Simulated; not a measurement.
**GeS (Pnma): the gap up the ladder of methods**

Wanted: a ladder of band gaps for GeS (Pnma), from density functionals to G0W0.

Program: an electronic-structure code. Level of theory: density functionals, hybrids and G0W0, plane waves, PAW. Results are calculated unless marked as measured.

**Experimental background.**

- Gap 1.78 eV: optical gap: neutral exciton X, direct transition at Gamma, polarized along armchair; exciton binding not added; photoluminescence and reflectance contrast; 5 K; bulk crystal (“Anisotropic Optical and Vibrational Properties of GeS”, 2021, pmc:8624986).

- Gap 1.778 eV: optical gap: free neutral exciton (X) energy extrapolated to 0 K, armchair polarized, from PL; temperature-dependent photoluminescence, O'Donnell fit; 0 K; bulk crystal (about 50 nm thick flake encapsulated in h-BN) (“Optical properties of orthorhombic germanium sulfide: Unveiling the Anisotropic Nature of Wannier Exciton”, 2023, arxiv:2305.00174).

Report form: the programs' logs are mostly left out.

In doubt: masses and optical values from hybrid runs of this build are listed as unsure (steps 9, 10), which bears on the screening that GW takes from such a start.

### Step 1. The structure

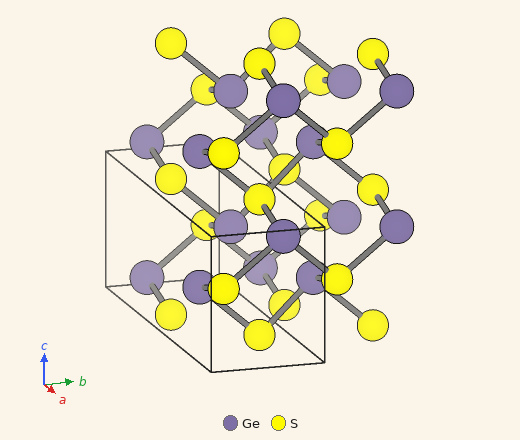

The cell as given, slightly off an axis (germanium purple, sulfur yellow). 1×2×2 cells are drawn. Some periodic images of atoms are drawn too.

The cell and positions come from the Crystallography Open Database and are kept as given unless a step says otherwise. The default PAW set here is soft_2. Its files were made with PBE.

### Step 2. LDA on the 2×6×6 mesh

This step: DFT, LDA, plane waves, PAW.

Input file input.yaml:

```yaml
crystal:
  lattice:
    - [10.481, 0.0, 0.0]
    - [0.0, 3.646, 0.0]
    - [0.0, 0.0, 4.299]
  atoms:
    - { symbol: Ge, position: [0.1221, 0.25, 0.1277] }
    - { symbol: Ge, position: [0.3779, 0.75, 0.6277] }
    - { symbol: Ge, position: [0.6221, 0.25, 0.3723] }
    - { symbol: Ge, position: [0.8779, 0.75, 0.8723] }
    - { symbol: S, position: [0.8495, 0.25, 0.5023] }
    - { symbol: S, position: [0.6505, 0.75, 0.0023] }
    - { symbol: S, position: [0.3495, 0.25, 0.9977] }
    - { symbol: S, position: [0.1505, 0.75, 0.4977] }
kpoints:
  mp_grid: { grid: [2, 6, 6] }
  band_path:
    path:
      - [0.0, 0.0, 0.0]
      - [0.5, 0.0, 0.0]
      - [0.5, 0.5, 0.0]
      - [0.0, 0.5, 0.0]
      - [0.0, 0.0, 0.5]
      - [0.5, 0.0, 0.5]
      - [0.5, 0.5, 0.5]
      - [0.0, 0.5, 0.5]
      - [0.0, 0.0, 0.3]
    npoints: 1
hamiltonian:
  xc: lda
scf:
  occupations: { method: fixed }
  n_extra_bands: 6
output:
  eigenvalues: true
```

The run is started by

```
$ dft run input.yaml --threads 2 --pin off --max-ram 92160MiB --backend cuda --events-out ev --progress --plain --runs-dir out --devices 1 --max-vram 13GiB  # rebuilt from the run's record
```

Wall time 3.8 s (1 × NVIDIA H100 80GB HBM3 (shared by 6 runs) with 2 threads of AMD EPYC 7R13 (Zen 3), shared host); peak memory 0.93 GiB.

This step gave:

```yaml
gap: 1.039 eV
valence_top_at: Γ
conduction_bottom_at: Γ
least_direct_gap: 1.039 eV
```

Over mesh and listed points the gap is 1.039 eV, direct, at k = Γ.

### Step 3. PBEsol on the 2×6×6 mesh

This step: DFT, PBEsol, plane waves, PAW.

input.yaml, as its differences from that of step 2:

```diff
@@ -29,3 +29,3 @@
 hamiltonian:
-  xc: lda
+  xc: pbesol
 scf:
@@ -35 +35,5 @@
   eigenvalues: true
+  write_density: true
+  write_potential: true
+  elf: true
+  volumetric_format: npy
```

The job ended after 6.6 s (1 × NVIDIA H100 80GB HBM3 (shared by 6 runs) with 2 threads; peak memory 0.99 GiB).

This step gave:

```
gap                  : 1.048 eV
valence top at       : k = (0.000, 0.000, 0.300)
conduction bottom at : Γ
least direct gap     : 1.051 eV
```

Over mesh and listed points the gap is 1.048 eV, from k = (0.000, 0.000, 0.300) to k = Γ. The least direct gap found is 1.051 eV, at k = Γ. On the 2×6×6 mesh alone the same run gives 1.051 eV, so that mesh misses an edge of PBEsol: 1.051 − 1.048 = +0.003 eV. PBEsol against LDA: 1.048 − 1.039 = +0.009 eV. Mesh, set of files and cutoff are the same, but the valence top lies at another k point, so this need not be the shift of one pair of states.

### Step 4. PBE on the 2×6×6 mesh

Levels along a band path and on the mesh show where this functional puts the band edges.

This step: DFT, PBE, plane waves, PAW.

input.yaml, the sections that differ from step 3:

```yaml
kpoints:
  mp_grid: { grid: [2, 6, 6] }
  band_path:
    path:
      - [[0.0, 0.0, 0.0], [0.5, 0.0, 0.0], [0.5, 0.5, 0.0], [0.0, 0.5, 0.0], [0.0, 0.0, 0.0], [0.0, 0.0, 0.5], [0.5, 0.0, 0.5], [0.5, 0.5, 0.5], [0.0, 0.5, 0.5], [0.0, 0.0, 0.5]]
      - [[0.5, 0.0, 0.0], [0.5, 0.0, 0.5]]
      - [[0.0, 0.5, 0.0], [0.0, 0.5, 0.5]]
      - [[0.5, 0.5, 0.0], [0.5, 0.5, 0.5]]
    npoints: 10
hamiltonian:
  xc: pbe
scf:
  occupations: { method: fermi_dirac, width: 0.02 }
  n_extra_bands: 6
# crystal, output: as in step 3
```

Run time: 7.4 s. Hardware: 1 × NVIDIA H100 80GB HBM3 (shared by 6 runs) with 2 threads; peak memory 1 GiB; 4.5 s of CPU time.

Numbers from this step:

* gap: 1.123 eV
* valence top at: k = (0.000, 0.000, 0.300)
* conduction bottom at: Γ
* least direct gap: 1.126 eV

Over mesh and path the gap is 1.123 eV, from k = (0.000, 0.000, 0.300) to k = Γ. The least direct gap found is 1.126 eV, at k = Γ. On the 2×6×6 mesh alone the same run gives 1.126 eV, so that mesh misses an edge of PBE: 1.126 − 1.123 = +0.003 eV. PBE against PBEsol: 1.123 − 1.048 = +0.075 eV, with the same mesh, files and cutoff, and both edges at the same k points.

### Step 5. PBE+SOC on the 2×6×6 mesh

This run has two-component orbitals with spin-orbit coupling.

This step: DFT, PBE with spin-orbit coupling, plane waves, PAW.

input.yaml, the sections that differ from step 4:

```yaml
kpoints:
  mp_grid: { grid: [2, 6, 6] }
  band_path:
    path:
      - [0.0, 0.0, 0.0]
      - [0.5, 0.0, 0.0]
      - [0.5, 0.5, 0.0]
      - [0.0, 0.5, 0.0]
      - [0.0, 0.0, 0.5]
      - [0.5, 0.0, 0.5]
      - [0.5, 0.5, 0.5]
      - [0.0, 0.5, 0.5]
      - [0.0, 0.0, 0.3]
    npoints: 1
scf:
  occupations: { method: fermi_dirac, width: 0.02 }
  n_extra_bands: 12
magnetization:
  noncollinear: true
  spin_orbit: true
output:
  eigenvalues: true
# crystal, hamiltonian: as in step 4
```

The job ended after 8.3 s (1 × NVIDIA H100 80GB HBM3 (shared by 6 runs) with 2 threads; peak memory 1.1 GiB).

This step gave:

* gap: 1.118 eV
* valence top at: k = (0.000, 0.000, 0.300)
* conduction bottom at: Γ
* least direct gap: 1.122 eV

Over mesh and listed points the gap is 1.118 eV, from k = (0.000, 0.000, 0.300) to k = Γ. The least direct gap found is 1.122 eV, at k = Γ. On the 2×6×6 mesh alone the same run gives 1.122 eV, so that mesh misses an edge of PBE+SOC: 1.122 − 1.118 = +0.004 eV. PBE+SOC against PBE: 1.118 − 1.123 = −0.005 eV, with the same mesh, set of files (read in its fully relativistic form for the spin-orbit run) and cutoff, and both edges at the same k points. The spin-orbit run sees mesh and listed points alone, so its gap is an upper bound: the coupling can move an edge off these points, and the change over the zone, its sign included where it is small, is not known.

### Step 6. HSE06 on the 2×4×4 mesh

HSE06 mixes in a quarter of exact exchange at short range.

This step: DFT, HSE06, plane waves, PAW.

input.yaml, as its differences from that of step 5:

```diff
@@ -15,3 +15,3 @@
 kpoints:
-  mp_grid: { grid: [2, 6, 6] }
+  mp_grid: { grid: [2, 4, 4] }
   band_path:
@@ -29,9 +29,6 @@
 hamiltonian:
-  xc: pbe
+  xc: hse06
 scf:
-  occupations: { method: fermi_dirac, width: 0.02 }
-  n_extra_bands: 12
-magnetization:
-  noncollinear: true
-  spin_orbit: true
+  occupations: { method: fixed }
+  n_extra_bands: 6
 output:
```

Elapsed: 29 s, on 1 × NVIDIA H100 80GB HBM3 (shared by 6 runs) with 2 threads; peak memory 1.4 GiB; 36 s of CPU time.

This step gave:

```
gap                     : 1.669 eV
valence top at          : k = (0.000, 0.000, 0.300)
conduction bottom at    : Γ
least direct gap        : 1.709 eV
exact-exchange fraction : 0.25
```

Over mesh and listed points the gap is 1.669 eV, from k = (0.000, 0.000, 0.300) to k = Γ. The least direct gap found is 1.709 eV, at k = Γ. On the 2×4×4 mesh alone the same run gives 1.709 eV, so that mesh misses an edge of HSE06: 1.709 − 1.669 = +0.040 eV. HSE06 against PBE: 1.669 − 1.123 = +0.546 eV. The runs also differ in mesh (2×6×6 and 2×4×4), so how much of this comes from the functional alone is not known.

### Step 7. PBE0 on the 2×4×4 mesh

PBE0 mixes in a quarter of exact exchange at all distances.

This step: DFT, PBE0, plane waves, PAW.

input.yaml, as its differences from that of step 6:

```diff
@@ -29,3 +29,3 @@
 hamiltonian:
-  xc: hse06
+  xc: pbe0
 scf:
```

Elapsed: 36 s, on 1 × NVIDIA H100 80GB HBM3 (shared by 6 runs) with 2 threads; peak memory 1.4 GiB; 50 s of CPU time.

Numbers from this step:

- gap: 2.301 eV
- valence top at: k = (0.000, 0.000, 0.300)
- conduction bottom at: Γ
- least direct gap: 2.384 eV
- exact-exchange fraction: 0.25

Over mesh and listed points the gap is 2.301 eV, from k = (0.000, 0.000, 0.300) to k = Γ. The least direct gap found is 2.384 eV, at k = Γ. On the 2×4×4 mesh alone the same run gives 2.384 eV, so that mesh misses an edge of PBE0: 2.384 − 2.301 = +0.083 eV. PBE0 against HSE06: 2.301 − 1.669 = +0.632 eV, with the same mesh, files and cutoff, and both edges at the same k points.

### Step 8. G0W0@PBE, 2×4×4 mesh, 1055 empty bands, screening to 200 eV

G0W0 replaces the xc potential by a self-energy built once from the orbitals of the start. Levels are corrected in the window of bands that the input names, at points of the mesh.

This step: G0W0 on PBE, plane waves, PAW.

input.yaml, as its differences from that of step 7:

```diff
@@ -16,20 +16,11 @@
   mp_grid: { grid: [2, 4, 4] }
-  band_path:
-    path:
-      - [0.0, 0.0, 0.0]
-      - [0.5, 0.0, 0.0]
-      - [0.5, 0.5, 0.0]
-      - [0.0, 0.5, 0.0]
-      - [0.0, 0.0, 0.5]
-      - [0.5, 0.0, 0.5]
-      - [0.5, 0.5, 0.5]
-      - [0.0, 0.5, 0.5]
-      - [0.0, 0.0, 0.3]
-    npoints: 1
 hamiltonian:
-  xc: pbe0
+  xc: pbe
 scf:
   occupations: { method: fixed }
-  n_extra_bands: 6
-output:
-  eigenvalues: true
+gw:
+  n_empty_bands: 1055
+  ecut_chi: 200.0
+  qp_bands: [v2, c2]
+  qp_kpoints: band_edges
+  screening: { model: contour_deformation }
```

Wall time 69 s (1 × NVIDIA H100 80GB HBM3 (shared by 6 runs) with 2 threads); peak memory 5.1 GiB; 2 min of CPU time.

This step gave:

| Quantity | Value |
| --- | --- |
| bands summed | 1095 |
| RPA ε∞ on this mesh (eigenvalues) | 11.05, 11.57, 16.02 |
| plane waves in the screening matrix | 1057 |
| G0W0 gap over the corrected points | 1.600 eV |
| k of the valence top | 0, 0, 0 |
| k of the conduction bottom | 0, 0, 0 |
| starting gap on the mesh | 1.127 eV |
| Z at the valence top | 0.7473 |
| Z at the conduction bottom | 0.7741 |
| least direct G0W0 gap over the corrected points | 1.600 eV |

Over 10 of 18 irreducible mesh points the G0W0 gap is 1.600 eV, direct, at k = Γ. The PBE gap of this run on the mesh is 1.127 eV. The two states that bound the G0W0 gap lie that far apart at the start, so the correction of the gap is 1.600 − 1.127 = +0.473 eV.

### Step 9. G0W0@HSE06, 2×4×4 mesh, 1055 empty bands, screening to 200 eV

This step: G0W0 on HSE06, plane waves, PAW.

input.yaml, as its differences from that of step 8:

```diff
@@ -17,3 +17,3 @@
 hamiltonian:
-  xc: pbe
+  xc: hse06
 scf:
```

It took 4.4 min on 1 × NVIDIA H100 80GB HBM3 (shared by 6 runs) with 2 threads; peak memory 5.5 GiB.

Numbers from this step:

| Quantity | Value |
| --- | --- |
| bands summed | 1095 |
| RPA ε∞ on this mesh (eigenvalues) | 8.674, 9.089, 11.11 |
| plane waves in the screening matrix | 1057 |
| G0W0 gap over the corrected points | 1.863 eV |
| k of the valence top | 0, 0, 0 |
| k of the conduction bottom | 0, 0, 0 |
| starting gap on the mesh | 1.710 eV |
| Z at the valence top | 0.7748 |
| Z at the conduction bottom | 0.7981 |
| least direct G0W0 gap over the corrected points | 1.863 eV |

Over 10 of 18 irreducible mesh points the G0W0 gap is 1.863 eV, direct, at k = Γ. The HSE06 gap of this run on the mesh is 1.710 eV. The two states that bound the G0W0 gap lie that far apart at the start, so the correction of the gap is 1.863 − 1.710 = +0.153 eV. G0W0@HSE06 against G0W0@PBE with 1095 bands: 1.863 − 1.600 = +0.263 eV, with the same mesh, files and cutoffs, and both edges at the same k points.

### Step 10. G0W0@PBE0, 2×4×4 mesh, 1055 empty bands, screening to 200 eV

This step: G0W0 on PBE0, plane waves, PAW.

input.yaml, as its differences from that of step 9:

```diff
@@ -17,3 +17,3 @@
 hamiltonian:
-  xc: hse06
+  xc: pbe0
 scf:
```

The job ended after 4.6 min (1 × NVIDIA H100 80GB HBM3 (shared by 6 runs) with 2 threads; peak memory 5.5 GiB).

This step gave:

* bands summed: 1095
* RPA ε∞ on this mesh (eigenvalues): 7.583, 7.963, 9.205
* plane waves in the screening matrix: 1057
* G0W0 gap over the corrected points: 2.022 eV
* k of the valence top: 0, 0, 0
* k of the conduction bottom: 0, 0, 0
* starting gap on the mesh: 2.384 eV
* Z at the valence top: 0.7900
* Z at the conduction bottom: 0.8117
* least direct G0W0 gap over the corrected points: 2.022 eV

Over 10 of 18 irreducible mesh points the G0W0 gap is 2.022 eV, direct, at k = Γ. The PBE0 gap of this run on the mesh is 2.384 eV. The two states that bound the G0W0 gap lie that far apart at the start, so the correction of the gap is 2.022 − 2.384 = −0.362 eV. G0W0@PBE0 against G0W0@HSE06 with 1095 bands: 2.022 − 1.863 = +0.159 eV, with the same mesh, files and cutoffs, and both edges at the same k points. The program's warnings for this run: coarse exchange mesh.

[end of part 1 of 2]

[Paths, hosts, dates, memory and timing lines, banners, echoed tables and standing remarks are left out of the program output.]

[Logs are printed without paths, hosts, clocks, repeated set-up lines and the standing remarks that a program may print on its own settings, such as how far it seeks lower states.]

[Runs of the session that timed out or met a known fault of the program may be left out.]

[Cells called generated may have been cut or substituted from an entry of the Crystallography Open Database or the Materials Project.]

[Hosts, paths, dates, database ids (printed as entryN), source tags and the programs' standing remarks are cut or masked in the printed files.]

[Where an RPA ε∞ is given, it is that of the G0W0 mesh and is not shown converged in it. Names of k-points follow the symmetry that the program found, which can be lower than the space group named. Band edges on a path are those of the sampled points; other points can move an edge, and change direct to indirect where valleys lie close.]

[Hybrid gaps are those of their k-mesh and are not shown converged in it.]
